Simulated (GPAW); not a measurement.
# Collinear magnetic orders of LaCrGe3 with GPAW

Does LaCrGe3 prefer parallel or opposed moments, or none?

Program: GPAW 26.7.0. Level of theory: PBE; plane waves with GPAW's PAW setups, scalar-relativistic. Results are calculated unless marked as measured.

**Measured values to reproduce.**

For LaCrGe3, hexagonal BaNiO3-type (earlier literature measurement), “Magnetic fluctuations in the itinerant ferromagnet LaCrGe3 studied by 139La NMR” (2019, arxiv:1906.00249) quotes earlier work: moment (ordered Cr moment along c from neutron diffraction) 1.22 μB.

## Step 1: Starting point

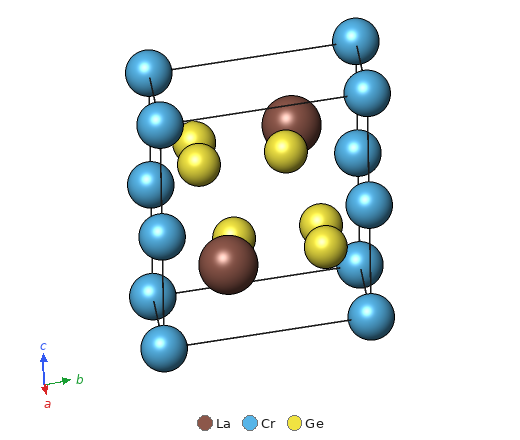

Start, viewed slightly off an axis; lanthanum brown, chromium blue, germanium yellow. Some periodic images of atoms are drawn too.

## Step 2: Start 1: ferro ++

Parallel moments need no larger cell; this start tests for a ferromagnetic state only.

The input, order1.py:

```python
import json
import numpy as np
from ase import Atoms
from ase.parallel import paropen, parprint
from gpaw import GPAW

atoms = Atoms(['La', 'La', 'Cr', 'Cr', 'Ge', 'Ge', 'Ge', 'Ge', 'Ge', 'Ge'],
    cell=[[6.2004, 0.0, 0.0],
         [-3.1002, 5.36970391, 0.0],
         [0.0, 0.0, 5.766]],
    scaled_positions=[[0.33333333, 0.66666667, 0.75],
         [0.66666667, 0.33333333, 0.25],
         [0.0, 0.0, 0.0],
         [0.0, 0.0, 0.5],
         [0.19335, 0.3867, 0.25],
         [0.80665, 0.19335, 0.75],
         [0.6133, 0.80665, 0.25],
         [0.80665, 0.6133, 0.75],
         [0.19335, 0.80665, 0.25],
         [0.3867, 0.19335, 0.75]],
    pbc=True,
    magmoms=[0.0, 0.0, 2.5, 2.5, 0.0, 0.0, 0.0, 0.0, 0.0, 0.0])
atoms.calc = GPAW(mode={'name': 'pw', 'ecut': 700},
    xc='PBE',
    kpts={'size': (6, 6, 6), 'gamma': True},
    occupations={'name': 'fermi-dirac', 'width': 0.05},
    convergence={'density': 1e-05, 'energy': 1e-05},
    maxiter=200,
    symmetry={'tolerance': 1e-4},
    txt='order1.txt')
e = atoms.get_potential_energy(force_consistent=True)
res = {'free_energy': e, 'energy_sigma0': atoms.get_potential_energy(), 'fermi_energy': atoms.calc.get_fermi_level()}
res['moments'] = atoms.get_magnetic_moments().tolist()
res['total'] = atoms.get_magnetic_moment()
parprint('site moments (muB):', np.round(res['moments'], 3))
parprint(f"total moment: {res['total']:.3f} muB")
parprint(f'free energy: {e:.6f} eV')
atoms.calc.write('order1.gpw')
with paropen('results.json', 'w') as f:
    json.dump(res, f)
```

The run is started by

```
OMP_NUM_THREADS=1 mpirun -n 4 gpaw python order1.py > order1.log
```

Numbers of over 12 decimals in the logs are rounded to 6 here.

Log:

```text
site moments (muB): [-0.044 -0.044  1.562  1.562 -0.029 -0.029 -0.029 -0.029 -0.029 -0.029]
total moment: 2.740 muB
free energy: -60.047654 eV

--- order1.txt ---
Input parameters:
  mode=PW(ecut=700),
  convergence={'density': 1e-05, 'energy': 1e-05},
  kpts=MonkhorstPack(size=(6, 6, 6), gamma=True),
  maxiter=200,
  occupations=Occupations(name='fermi-dirac', width=0.05),
  symmetry=Symmetry(tolerance=0.0001),
  xc=XC(name='PBE')

Diagonalizing LCAO Hamiltonian
Converting LCAO to pw mode

             La     Ge

               Ge     Ge
          Ge    Ge
          CrGe
                   La

          Cr

Atoms  # Å, Bohr magnetons
|   | symbol |         x |        y |        z |    initial magnetic moments |
|---|--------|-----------|----------|----------|-----------------------------|
| 0 |     La | -0.000000 | 3.579803 | 4.324500 | ( 0.0000,  0.0000,  0.0000) |
| 1 |     La |  3.100200 | 1.789901 | 1.441500 | ( 0.0000,  0.0000,  0.0000) |
| 2 |     Cr |  0.000000 | 0.000000 | 0.000000 | ( 0.0000,  0.0000,  2.5000) |
| 3 |     Cr |  0.000000 | 0.000000 | 2.883000 | ( 0.0000,  0.0000,  2.5000) |
| 4 |     Ge | -0.000000 | 2.076465 | 1.441500 | ( 0.0000,  0.0000,  0.0000) |
| 5 |     Ge |  4.402129 | 1.038232 | 4.324500 | ( 0.0000,  0.0000,  0.0000) |
| 6 |     Ge |  1.301929 | 4.331472 | 1.441500 | ( 0.0000,  0.0000,  0.0000) |
| 7 |     Ge |  3.100200 | 3.293239 | 4.324500 | ( 0.0000,  0.0000,  0.0000) |
| 8 |     Ge | -1.301929 | 4.331472 | 1.441500 | ( 0.0000,  0.0000,  0.0000) |
| 9 |     Ge |  1.798271 | 1.038232 | 4.324500 | ( 0.0000,  0.0000,  0.0000) |

Unit cell  # Å
| periodic |         x |        y |        z |  lengths |     angles |
|----------|-----------|----------|----------|----------|------------|
|      yes |  6.200400 | 0.000000 | 0.000000 | 6.200400 |  90.000000 |
|      yes | -3.100200 | 5.369704 | 0.000000 | 6.200400 |  90.000000 |
|      yes |  0.000000 | 0.000000 | 5.766000 | 5.766000 | 120.000000 |

Number of symmetries: 12

BZ-sampling:
  Number of BZ points: 216
  Number of IBZ points: 34

  Monkhorst-Pack size: [6, 6, 6]
  Monkhorst-Pack shift: [0.083333, 0.083333, 0.083333]

K-points  # in reciprocal-cell coordinates
|     |                                coordinates |     weight |
|-----|--------------------------------------------|------------|
|   0 | (  0.00000000,   0.00000000,   0.00000000) | 0.00462963 |
|   1 | (  0.00000000,   0.00000000,   0.16666667) | 0.00925926 |
|   2 | (  0.00000000,   0.00000000,   0.33333333) | 0.00925926 |
|   3 | (  0.00000000,   0.00000000,   0.50000000) | 0.00462963 |
|   4 | (  0.16666667,   0.00000000,  -0.33333333) | 0.02777778 |
|   5 | (  0.16666667,   0.00000000,  -0.16666667) | 0.02777778 |
|   6 | (  0.16666667,   0.00000000,   0.00000000) | 0.02777778 |
|   7 | (  0.16666667,   0.00000000,   0.16666667) | 0.02777778 |
|   8 | (  0.16666667,   0.00000000,   0.33333333) | 0.02777778 |
|   9 | (  0.16666667,   0.00000000,   0.50000000) | 0.02777778 |
| ... |                                            |            |
|  33 | (  0.50000000,   0.50000000,   0.50000000) | 0.01388889 |

Plane wave coefficients: 8137
Cutoff: 700.0 eV

Spin-components: 2 (collinear spins)
Bands:           42
Projectors:      58
Spin-degeneracy: 1
Datatype:        complex128

Parallelization:
  kpt:    4
  domain: 1
  band:   1

Density:
  Valence electrons: 58.0
  Components: 2
  Grid points: [40 40 36]
  Charge: 0.0  # |e|

Potential:
  Grid points: [40 40 36]

species:
  La:
    name:    Lanthanum
    Z:       57.0
    valence: 11
    core:    46
    charge:  0.0  # [|e|]
    compensation charges:
      type: gauss
      rc: 0.35  # [Å]
      lmax: 2
    cutoffs:
      filter: 1.17  # [Å]
      core: 2.19  # [Å]
    projectors
    | kind |    occ | energy [eV] | rcut [Å] |
    |------|--------|-------------|----------|
    |   5s |  2.000 |     -38.923 |    1.164 |
    |   6s |  2.000 |      -3.679 |    1.164 |
    |   5p |  6.000 |     -22.400 |    1.164 |
    |   6p |  0.000 |      -1.352 |    1.164 |
    |   5d |  1.000 |      -3.090 |    1.164 |
    |   4f |  0.000 |      -4.340 |    1.164 |
    |    d |        |      24.122 |    1.164 |
    |    f |        |      22.872 |    1.164 |

    Using partial waves for La as LCAO basis

  Cr:
    name:    Chromium
    Z:       24.0
    valence: 6
    core:    18
    charge:  0.0  # [|e|]
    compensation charges:
      type: gauss
      rc: 0.35  # [Å]
      lmax: 2
    cutoffs:
      filter: 2.14  # [Å]
      core: 3.04  # [Å]
    projectors
    | kind |    occ | energy [eV] | rcut [Å] |
    |------|--------|-------------|----------|
    |   4s |  1.000 |      -4.007 |    1.164 |
    |   4p |  0.000 |      -0.989 |    1.217 |
    |   3d |  5.000 |      -2.913 |    1.111 |
    |    s |        |      23.205 |    1.164 |
    |    p |        |      26.223 |    1.217 |
    |    d |        |      24.299 |    1.111 |

    Using partial waves for Cr as LCAO basis

  Ge:
    name:    Germanium
    Z:       32.0
    valence: 4
    core:    28
    charge:  0.0  # [|e|]
    compensation charges:
      type: gauss
      rc: 0.32  # [Å]
      lmax: 2
    cutoffs:
      filter: 1.77  # [Å]
      core: 3.42  # [Å]
    projectors
    | kind |    occ | energy [eV] | rcut [Å] |
    |------|--------|-------------|----------|
    |   4s |  2.000 |     -11.726 |    1.005 |
    |   4p |  2.000 |      -3.896 |    1.005 |
    |    s |        |      15.485 |    1.005 |
    |    p |        |      23.315 |    1.005 |
    |    d |        |       0.000 |    1.005 |

    Using partial waves for Ge as LCAO basis

Reference energy: -861976.827457  # eV

eigensolver:
  PPCG
  Converge bands: occupied
  niter=2

density mixing:
  MSR1-Mixer
  Pratt-step length: 0.05
  Maximum mixing coefficient: 0.75
  Old densities: 10
  SVD Regularization: 0.005
  Good broyden scale: 1.0
  Trust region scale: 1.0
  Backstep threshold: 4.0
  History deletion threshold: 6.0
  Fourier metric: weight=20.0, sigma=0.015

occupation numbers:
  Fermi-Dirac:
    width: 0.0500  # eV

poisson solver:
  ecut: 5600.0  # eV

xc functional:
  name: PBE with 2 nearest neighbor stencil

convergence criteria:
- Maximum integral of absolute [dens]ity change: 1e-05 electrons / valence electron
- Maximum [total energy] change in last 3 cyles: 1e-05 eV / valence electron
- Maximum integral of absolute [eigenst]ate change: 4e-08 eV^2 / valence electron
maximum number of iterations: 200

SCF iterations
|iter     |      energy | eigst |  dens |  magmom |
|---------|-------------|-------|-------|---------|
|iter:   1|       0s |  -65.334367 | +0.59 |       |  +4.9893|
|iter:   2|      12s |  -60.367791 | -0.30 | -0.70 |  +4.8959|
|iter:   3|      23s |  -59.968994 | -0.77 | -0.96 |  +4.7462|
|iter:   4|      35s |  -59.922883 | -1.08 | -1.07 |  +4.2230|
|iter:   5|      47s |  -59.954065 | -1.28 | -1.21 |  +3.6427|
|iter:   6|      58s |  -60.007131 | -1.95 | -1.48 |  +3.2083|
|iter:   7|      70s |  -60.025745 | -2.01 | -1.75 |  +2.8602|
|iter:   8|      82s |  -60.027549 | -2.88 | -2.40 |  +2.8268|
|iter:   9|      93s |  -60.029389 | -3.29 | -2.65 |  +2.7685|
|iter:  10|     105s |  -60.029009 | -3.80 | -2.76 |  +2.7698|
|iter:  11|     117s |  -60.029138c| -4.25 | -3.06 |  +2.7591|
|iter:  12|     128s |  -60.029229c| -4.53 | -3.33 |  +2.7459|
|iter:  13|     140s |  -60.029251c| -5.02 | -3.62 |  +2.7426|
|iter:  14|     152s |  -60.029259c| -5.35 | -3.74 |  +2.7405|
|iter:  15|     163s |  -60.029259c| -5.75 | -3.91 |  +2.7410|
|iter:  16|     175s |  -60.029262c| -6.16 | -4.03 |  +2.7406|
|iter:  17|     187s |  -60.029263c| -6.79 | -4.43 |  +2.7402|
|iter:  18|     198s |  -60.029263c| -7.06 | -4.72 |  +2.7403|
|iter:  19|     205s |  -60.029263c| -7.73c| -5.22c|  +2.7403|

Converged in 19 steps
Energy contributions relative to reference atoms: (reference = -861976.827457)

Energy contributions:
  Kinetic:          74.552345
  Coulomb:         -67.561250
  Zero:             -0.853559
  External:          0.000000
  Xc:              -66.148409
  Entropy:          -0.036781
  Spinorbit:         0.000000
  ----------------------------
  Free energy:     -60.047654
  Extrapolated:    -60.029263

dipole moment: (-15.069838, -26.101725, -14.013483)  # |e|*Ang

Total magnetic moment: (0.000000, 0.000000, 2.740326)

Local magnetic moments
|        x |        y |         z |
|----------|----------|-----------|
| 0.000000 | 0.000000 | -0.043587 |  # La   0
| 0.000000 | 0.000000 | -0.043587 |  # La   1
| 0.000000 | 0.000000 |  1.561960 |  # Cr   2
| 0.000000 | 0.000000 |  1.561940 |  # Cr   3
| 0.000000 | 0.000000 | -0.028832 |  # Ge   4
| 0.000000 | 0.000000 | -0.028832 |  # Ge   5
| 0.000000 | 0.000000 | -0.028832 |  # Ge   6
| 0.000000 | 0.000000 | -0.028832 |  # Ge   7
| 0.000000 | 0.000000 | -0.028832 |  # Ge   8
| 0.000000 | 0.000000 | -0.028832 |  # Ge   9

Fermi level: 10.118
Eigenvalues  # (at kpt = [0.000, 0.000, 0.000])
| band index |      eig [eV] | occ [0-1] |      eig [eV] | occ [0-1] |
|------------|---------------|-----------|---------------|-----------|
|          0 |       -22.624 |     1.000 |       -22.661 |     1.000 |
|        ... |               |           |               |           |
|         21 |         8.261 |     1.000 |         8.243 |     1.000 |
|         22 |         8.261 |     1.000 |         8.243 |     1.000 |
|         23 |         8.291 |     1.000 |         8.264 |     1.000 |
|         24 |         8.291 |     1.000 |         8.264 |     1.000 |
|         25 |         8.358 |     1.000 |         9.165 |     1.000 |
|         26 |         9.042 |     1.000 |        10.023 |     0.870 |
|         27 |         9.042 |     1.000 |        10.023 |     0.870 |
|         28 |         9.439 |     1.000 |        10.269 |     0.047 |
|         29 |         9.440 |     1.000 |        10.920 |     0.000 |
|         30 |        10.323 |     0.016 |        10.922 |     0.000 |
|         31 |        10.323 |     0.016 |        11.095 |     0.000 |
|         32 |        10.333 |     0.013 |        11.499 |     0.000 |
|         33 |        10.837 |     0.000 |        11.499 |     0.000 |
|         34 |        11.130 |     0.000 |        11.739 |     0.000 |
|         35 |        11.131 |     0.000 |        11.740 |     0.000 |
|         36 |        11.180 |     0.000 |        11.743 |     0.000 |
|        ... |               |           |               |           |
|         41 |        12.328 |     0.000 |        12.569 |     0.000 |

No gap
No difference between direct/indirect transitions
```

Elapsed: 3.8 min, on 4 MPI ranks of Arm Neoverse V1, shared host; peak memory 1.8 GiB.

Spin moment in the augmentation sphere by atom:

| atom | spin moment in the augmentation sphere (μB) |
| --- | --- |
| La1 | -0.04 |
| La2 | -0.04 |
| Cr3 | 1.56 |
| Cr4 | 1.56 |
| Ge5 | -0.03 |
| Ge6 | -0.03 |
| Ge7 | -0.03 |
| Ge8 | -0.03 |
| Ge9 | -0.03 |
| Ge10 | -0.03 |

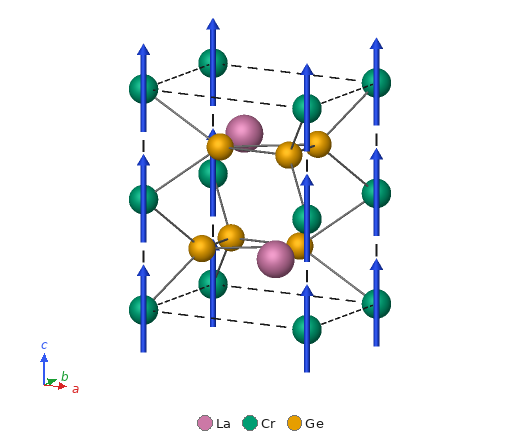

Spin moment in the augmentation sphere as arrows, the longest 1.56 μB. Up and down stand for the sign. Arrows give size and sign along the axis of quantisation, drawn up and down the page. Bonds to atoms that aren't drawn are left out. Some periodic images of atoms are drawn too.

Numbers from this step:

| Item | Value |
| --- | --- |
| magnetization | 2.740 μB |
| final state | ferromagnetic |

After 19 cycles the largest moment stands at 1.56 μB.

[end of part 1 of 2]

[Logs and program files are shortened in this print: banners, set-up blocks, solver, clock and traceback lines can be left out without a mark of their own.]

[Logs are printed without paths, hosts, clocks, repeated set-up lines and the standing remarks that a program may print on its own settings, such as how far it seeks lower states.]

[Hosts, paths, dates, database ids (printed as entryN), source tags and the programs' standing remarks are cut or masked in the printed files.]

[Where a cell is said to come from a database of computed structures, the database is the Materials Project.]
